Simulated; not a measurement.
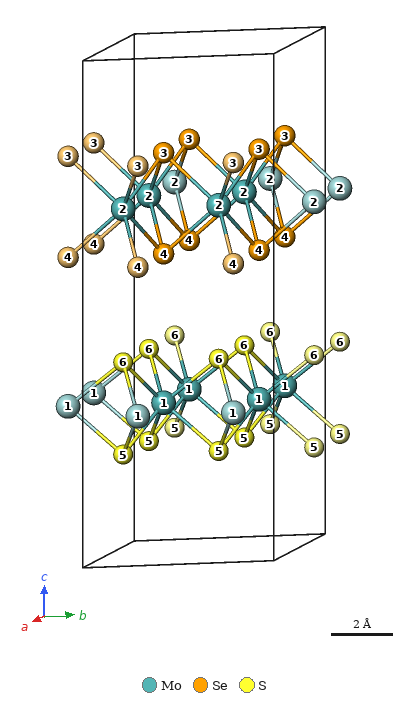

The input geometry (ball-and-stick view of the 2 × 2 repeat of the cell, with the vacuum cut short, seen slightly off an axis; neighbours outside the cell are drawn fainter; atoms are numbered from 1 in the order of the input).

## Single-point calculation, with input and output: MoSeS

MoSeS (P3m1, 6 atoms in the cell), computed with DFT LDA, scalar-relativistic, plane waves, PAW, no spin polarisation.

The structure derives from a Materials Project entry. Figures and captions count atoms from 1; the log counts them from 0 in places.

### Input
```yaml
crystal:
  lattice:
    - [3.2498074647, 0.0, 0.0]
    - [-1.6249037323, 2.8144158218, 0.0]
    - [0.0, 0.0, 22.1820353282]
  atoms:
    - { symbol: Mo, position: [0.33333333, 0.66666667, 0.15159088] }
    - { symbol: Mo, position: [0.66666667, 0.33333333, 0.4502804] }
    - { symbol: Se, position: [0.33333333, 0.66666667, 0.52593652] }
    - { symbol: Se, position: [0.33333333, 0.66666667, 0.3745676] }
    - { symbol: S, position: [0.66666667, 0.33333333, 0.08254398] }
    - { symbol: S, position: [0.66666667, 0.33333333, 0.22068462] }
basis:
  ecutwfc: 420
  fft_grid_basis: typed
kpoints:
  mp_grid: { grid: [9, 9, 2] }
hamiltonian:
  xc: lda
scf:
  occupations: { method: gaussian, width: 0.05 }
output:
  forces: true
  stress: true
  eigenvalues: true
  bader: true
  write_density: true
  volumetric_format: npy
```

Hardware: 2 threads of Arm Neoverse N1, 16 GiB of memory available, shared host.

Command:
```bash
dft run input.yaml --threads 2 --pin off --max-ram 4096MiB --backend cpu --events-out ev --progress --plain --runs-dir out
```

### Output
```
Engine: dft, aarch64-unknown-linux-gnu
Pseudopotentials: kind: paw
Pseudopotential: Mo, paw, valence charge 14, recommended cutoff 420 eV (normal), Mo.paw
Pseudopotential: Se, paw, valence charge 16, recommended cutoff 420 eV (normal), Se.paw
Pseudopotential: S, paw, valence charge 6, recommended cutoff 420 eV (normal), S.paw
Functional definition: SPW92
  exchange = slater_x
  correlation = pw_c
Crystal: 6 atoms, lattice volume = 202.884 Å³
Basis set: ecut = 420 eV, 4035 PW (Γ)
Bands: 44, of which v1, the nominal top of the filled ones, is band 36 counted from 1 (35 counted from 0)
Symmetry: 6 space group operations
Space group: P3m1 (ITA 156), of the structure as read, at distance tolerance 5.9e-5 Å
k-points: 24 of 162 (time reversal used)
Non-local potential: Mo, projectors of the file, l = 0: 3, l = 1: 2, l = 2: 2, l = 3: 1
Non-local potential: Se, projectors of the file, l = 0: 2, l = 1: 2, l = 2: 3, l = 3: 1
Non-local potential: S, projectors of the file, l = 0: 2, l = 1: 2, l = 2: 2
PAW form: soft (Blöchl's): semilocal exchange-correlation on the pseudo side does not see the compensation charge
PAW frozen core: Mo, regenerated for the run's functional, and the local potential with it (the file was generated under x = pbe(κ = 0.804, μ = 0.2195149727645171), c = pbe(β = 0.06672455060314922))
PAW frozen core: Se, regenerated for the run's functional, and the local potential with it (the file was generated under x = pbe(κ = 0.804, μ = 0.2195149727645171), c = pbe(β = 0.06672455060314922))
PAW frozen core: S, regenerated for the run's functional, and the local potential with it (the file was generated under x = pbe(κ = 0.804, μ = 0.2195149727645171), c = pbe(β = 0.06672455060314922))
PAW one-centre angular grid: Mo, 590 points (default); XC on 64 Gauss nodes
PAW one-centre angular grid: Se, 590 points (default); XC on 64 Gauss nodes
PAW one-centre angular grid: S, 110 points (default); XC on 64 Gauss nodes
Initial density: superposition of atomic densities (neutral atoms: chi_scale 0, normalization atom), corrected by the library's trained network
Initial wavefunctions: pseudopotential atomic-orbital guess
Functional: x = slater, c = lda
SCF iter   1: F=—  HF=-22196.144392 eV  |F-HF|=—  |Δ(HF+E_count)|=         —  Δρ=6.05e-3  dr2=1.00e-1  ethr=1.77e-3  ⟨swp⟩=9.7  Hψ=4764  notcnv=0
preconditioner: auto → Resta (q_TF=auto, 2.296 Å⁻¹)  ε∞=5.0  [insulator: Δε(μ)=0.807 eV  Ē_g=7.834 eV  σ=0.050 eV  W_gap=1.00  n_scr=34 (ndim 8)  ℏωp=15.6 eV  f_vac=0.423  D(μ)=0.00/eV (n_scr^D=0)  ε∞_Penn≈5.0  vacuum switching on, ρ_ref=4.5e-3 e/Å³]
SCF iter   2: F=—  HF=-22196.140253 eV  |F-HF|=—  |Δ(HF+E_count)|=   4.14e-3  Δρ=3.26e-3  dr2=2.70e-2  ethr=1.39e-4  ⟨swp⟩=2.4  Hψ=1741  notcnv=0  defer=60
SCF iter   3: F=—  HF=-22196.138685 eV  |F-HF|=—  |Δ(HF+E_count)|=   1.57e-3  Δρ=1.94e-3  dr2=4.60e-3  ethr=3.75e-5  ⟨swp⟩=2.0  Hψ=1294  notcnv=0  defer=36
automatic band count: iteration 3 solves 43 bands in place of 44: the levels show a gap, and the empty bands left out lie too high to hold charge; the band table lists the bands solved (type scf.n_extra_bands for more)
SCF iter   4: F=—  HF=-22196.138817 eV  |F-HF|=—  |Δ(HF+E_count)|=   1.32e-4  Δρ=6.71e-4  dr2=1.91e-3  ethr=6.39e-6  ⟨swp⟩=2.0  Hψ=1386  notcnv=0  defer=36
SCF iter   5: F=—  HF=-22196.138661 eV  |F-HF|=—  |Δ(HF+E_count)|=   1.56e-4  Δρ=1.52e-4  dr2=1.33e-4  ethr=2.66e-6  ⟨swp⟩=2.0  Hψ=1204  notcnv=0  defer=36
SCF iter   6: F=—  HF=-22196.138657 eV  |F-HF|=—  |Δ(HF+E_count)|=   3.87e-6  Δρ=1.08e-4  dr2=7.67e-5  ethr=1.85e-7  ⟨swp⟩=2.4  Hψ=1588  notcnv=0  defer=36
SCF iter   7: F=—  HF=-22196.138530 eV  |F-HF|=—  |Δ(HF+E_count)|=   1.27e-4  Δρ=3.85e-5  dr2=6.18e-6  ethr=1.06e-7  ⟨swp⟩=2.0  Hψ=1213  notcnv=0  defer=36
SCF iter   8: F=—  HF=-22196.138529 eV  |F-HF|=—  |Δ(HF+E_count)|=   7.53e-7  Δρ=1.67e-5  dr2=9.71e-7  ethr=8.58e-9  ⟨swp⟩=2.1  Hψ=1290  notcnv=0  defer=36
SCF iter   9: F=—  HF=-22196.138529 eV  |F-HF|=—  |Δ(HF+E_count)|=   1.97e-7  Δρ=7.82e-6  dr2=4.21e-7  ethr=1.35e-9  ⟨swp⟩=2.3  Hψ=1550  notcnv=0  defer=36
SCF iter  10: F=—  HF=-22196.138529 eV  |F-HF|=—  |Δ(HF+E_count)|=   2.01e-8  Δρ=4.15e-6  dr2=1.09e-7  ethr=5.84e-10  ⟨swp⟩=2.0  Hψ=1299  notcnv=0  defer=36
SCF iter  11: F=-22196.138529 eV  HF=-22196.138529 eV  |F-HF|=1.42e-9  |Δ(HF+E_count)|=  9.09e-11  Δρ=1.30e-6  dr2=9.05e-9  ethr=1.39e-10  ⟨swp⟩=8.8  Hψ=3893  notcnv=0
SCF 1 converged in 11 iterations: F = -22196.138529 eV  dr2 = 9.05e-9
  greatest PAW one-centre occupation: 1.000 electrons in one spin orbital (limit 2), on the Se atom at site 2 (counted from 0), in its partial waves of l = 2
```

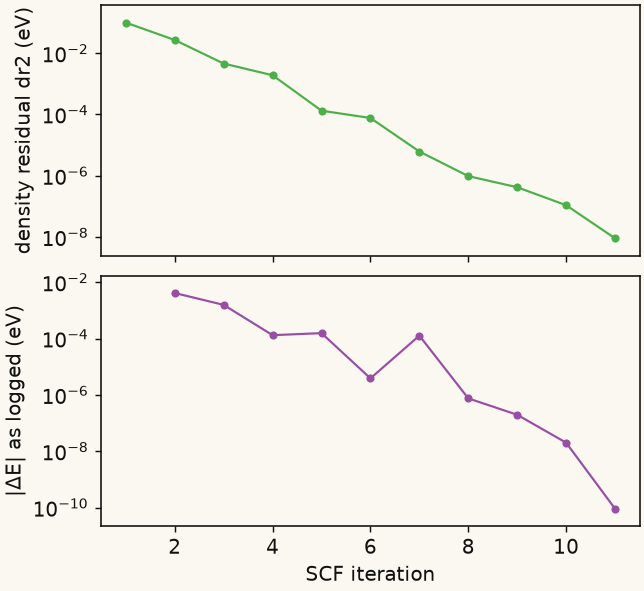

Convergence of the self-consistent field: density residual dr2 and size of the energy change against the SCF iteration. The residual falls at every step.

```
SCF converged after 11 iterations
Free energy (F): -22196.138529 eV
Harris-Foulkes:  -22196.138529 eV  (|F-HF|=1.42e-9)
Internal energy: -22196.138529 eV  (E = F + TS)
E sigma→0 (E₀):  -22196.138529 eV
Fermi energy:    4.242772 eV
--- Per-component energies (eV) ---
  E_band       = -1527.131978
  E_kinetic    = 1335.752142
  E_local      = -50100.652387  (includes V_loc(G=0)·N_el)
  E_nonlocal   = -823.701017
  E_hartree    = 24385.508254
  E_xc         = -765.281803
  E_vxc        = -830.726736  (∫ρ·V_xc dr)
  E_paw        = -10970.219928  (= ΣΔE_a)
  E_vpaw       = 121.186495  (= ΣTr[D̂ρ^β])
  E_aug_tail   = -0.001157  (compensation charges beyond the density's cutoff)
  E_ewald      = 14736.770615
  E_core_change = 5.686752  (= ΣΔE_core)
  E_smearing   = -0.000000  (= −TS)
  E_closure    = -0.000000  (closes the sum)
  Σ components = -22196.138529   (vs F -22196.138529, Δ=0.00e0)
--- Forces (eV/Å), atoms counted from 1 ---
  atom   1  Mo    -0.00000000    -0.00000000    -0.00091154
  atom   2  Mo     0.00000000     0.00000000    -0.00677969
  atom   3  Se    -0.00000000     0.00000000    -0.41345222
  atom   4  Se    -0.00000000     0.00000000     0.32583357
  atom   5  S      0.00000000    -0.00000000     0.41697922
  atom   6  S      0.00000000    -0.00000000    -0.32179878
  max |Σ_I F_I| component: 1.29e-4 eV/Å
--- Stress (GPa, compression-positive) ---
       -3.688544      -0.000000       0.000000
       -0.000000      -3.688544      -0.000000
        0.000000      -0.000000      -2.366199
  P = ⅓ Tr σ = -3.2478 GPa (-32.478 kbar)
--- Band table (eV; the first three rows and the last of 24) ---
  k-point 0: bands = ["-57.5304", "-56.7440", "-43.6397", "-43.6397", "-43.6325", "-43.6325", "-43.6028", "-43.6028", "-43.5935", "-43.5935", "-43.5884", "-43.5781", "-31.6946", "-31.5506", "-31.5506", "-30.9934", "-30.7474", "-30.7474", "-10.6680", "-10.5276", "-9.5442", "-9.2584", "-2.2945", "-1.6440", "0.4674", "0.4674", "1.3391", "1.5739", "1.5739", "1.8205", "1.8205", "2.2163", "2.8418", "2.8418", "3.3051", "3.8014", "5.8479", "5.8479", "6.1817", "6.1817", "6.9043", "6.9043", "7.1294"]
  k-point 1: bands = ["-57.5304", "-56.7440", "-43.6397", "-43.6397", "-43.6325", "-43.6325", "-43.6028", "-43.6028", "-43.5935", "-43.5935", "-43.5884", "-43.5781", "-31.6946", "-31.5506", "-31.5506", "-30.9934", "-30.7474", "-30.7474", "-10.6680", "-10.5276", "-9.5442", "-9.2584", "-2.2945", "-1.6440", "0.4674", "0.4674", "1.3391", "1.5739", "1.5739", "1.8205", "1.8205", "2.2163", "2.8418", "2.8418", "3.3051", "3.8014", "5.8479", "5.8479", "6.1817", "6.1817", "6.9043", "6.9043", "7.1294"]
  k-point 2: bands = ["-57.5271", "-56.7407", "-43.6396", "-43.6391", "-43.6325", "-43.6319", "-43.6030", "-43.6029", "-43.5937", "-43.5935", "-43.5881", "-43.5778", "-31.6875", "-31.5873", "-31.5590", "-30.9854", "-30.7836", "-30.7556", "-10.5001", "-10.3506", "-9.4451", "-9.1948", "-2.1074", "-1.4317", "0.1150", "0.6438", "0.7573", "1.3190", "1.3792", "1.4255", "2.0008", "2.2574", "2.5621", "2.9638", "3.2662", "3.6209", "5.6713", "5.8315", "5.9885", "6.1454", "6.4237", "6.4851", "6.8699"]
  k-point 23: bands = ["-57.4979", "-56.7121", "-43.6369", "-43.6365", "-43.6296", "-43.6293", "-43.6044", "-43.6037", "-43.5950", "-43.5943", "-43.5857", "-43.5753", "-31.7838", "-31.7449", "-31.6260", "-30.9762", "-30.9397", "-30.9168", "-8.7269", "-8.5160", "-8.3215", "-8.2969", "-2.0164", "-1.3136", "-1.2186", "-0.8011", "-0.7319", "-0.2730", "-0.2058", "0.3805", "0.6069", "0.7981", "1.3412", "1.6748", "3.1489", "3.8860", "4.5995", "5.5386", "6.1828", "6.5498", "6.6186", "7.0729", "7.7813"]
--- Bader charges: 6 sites ---
  site symbol  charge [e]  shift [e]
     0     Mo      1.1914     0.0020
     1     Mo      0.9045     0.0010
     2     Se     -0.4524     0.0005
     3     Se     -0.4456     0.0005
     4      S     -0.5967     0.0010
     5      S     -0.6011     0.0010
  estimated error of the sums over rays = 8.4e-4 e
```

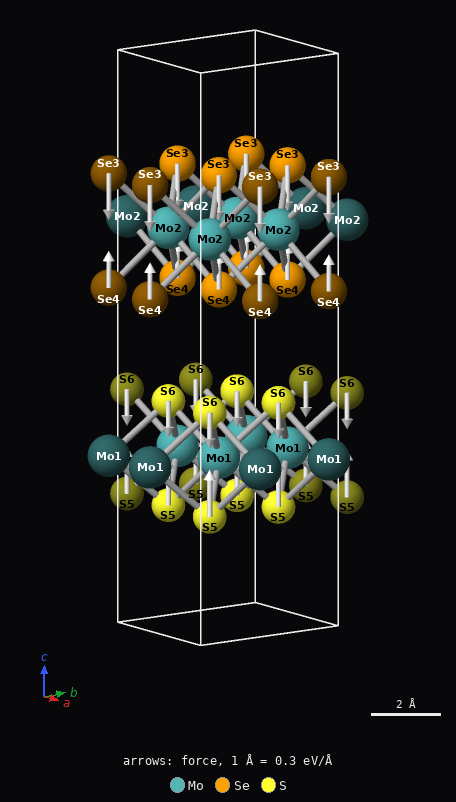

Forces on the atoms as white arrows (ball-and-stick view of the 2 × 2 repeat of the cell, with the vacuum cut short, seen slightly off an axis; neighbours outside the cell are drawn fainter; atoms are numbered from 1 in the order of the input); the smallest are left out. The largest act on S5 (0.42 eV/Å); Se3 (0.41 eV/Å); Se4 (0.33 eV/Å); S6 (0.32 eV/Å). The geometry is not a stationary point of this energy.

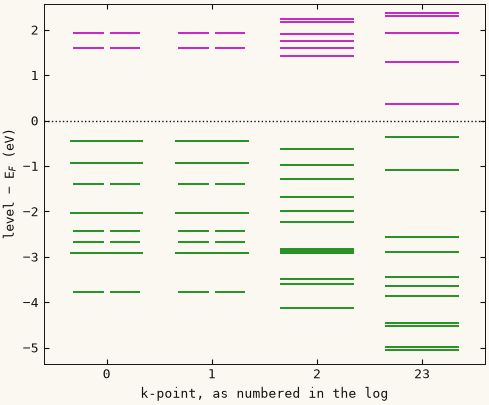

Kohn–Sham levels near the Fermi level (dotted) at the few k-points that the log prints; levels within 0.02 eV of each other stand side by side. Among these points the highest filled and lowest empty levels are 0.71 eV apart, which is the gap on the mesh.

### Summary

| quantity | value |
| --- | --- |
| outcome | converged |
| space group (tolerance 0.01 Å) | P3m1 (156) |
| electrons treated | 72 |
| free energy | −22196.1385 eV |
| Fermi energy | 4.243 eV |
| gap on the k-point mesh | 0.71 eV |
| pressure | −3.25 GPa |
| largest force (length of the vector) | 0.417 eV/Å |
| wall time | 48 s (CPU time 95 s) |
| peak memory | 0.49 GiB |
